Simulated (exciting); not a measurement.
# The O K absorption edge of LaGaO₃: the core exciton

LaGaO₃ in the cubic space group Pm3̄m; a = 3.913 Å. The absorbing O atom has two Ga at 1.96 Å as nearest neighbours. The all-electron program exciting solved the Bethe–Salpeter equation for the O K edge on LDA bands, with 34 empty bands on 4 × 4 × 4 k-points and a Lorentzian half width of 0.45 eV. One curve leaves out the interaction between the excited electron and the core hole.

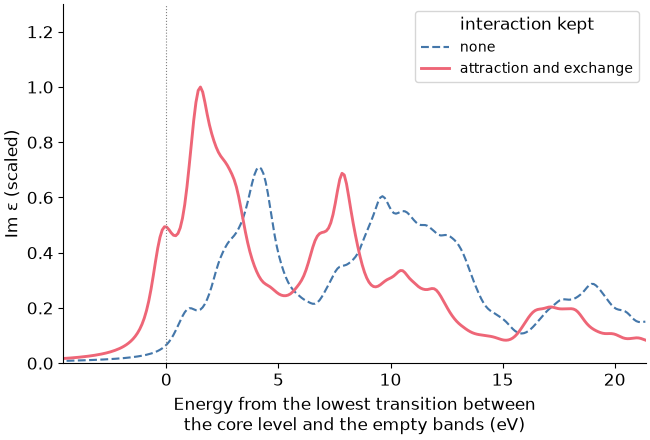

In the range drawn the curve without any interaction is highest at 4.1 eV, the one with the full interaction at 1.5 eV. Of the absorption drawn, the part below 3 eV rises from 11 to 36 %: the attraction between the electron and the hole moves weight down. The first bright line lies 0.4 eV below the plot's zero: there the electron is bound to the core hole, though the broadening merges the line with its neighbours. On 64 k-points such energies aren't converged. Fine structure above the first lines is partly a ripple of the mesh. Whether LaGaO₃ takes this structure at room conditions isn't tested here.

Unless a measurement is named, the values are calculated.

Measured cost of this study's runs, whether or not they are used above (exciting, LDA, LAPW, LaGaO3, 5 atoms, k-mesh 4×4×4), on shared hosts:

| run | empty bands | hardware | runs | wall time |
| --- | --- | --- | --- | --- |
| SCF | – | 2 MPI ranks of Arm Neoverse V1 | 2 | 88 to 96 s each |
| core-level BSE | 34 | 2 MPI ranks of Arm Neoverse V1 | 1 | 39 min |
| independent-particle core spectrum, from stored matrix elements | 34 | 2 threads of Arm Neoverse V1 | 1 | 3 s |

Each time is that of one step. Some steps read the files of earlier runs, which need not all be listed here.
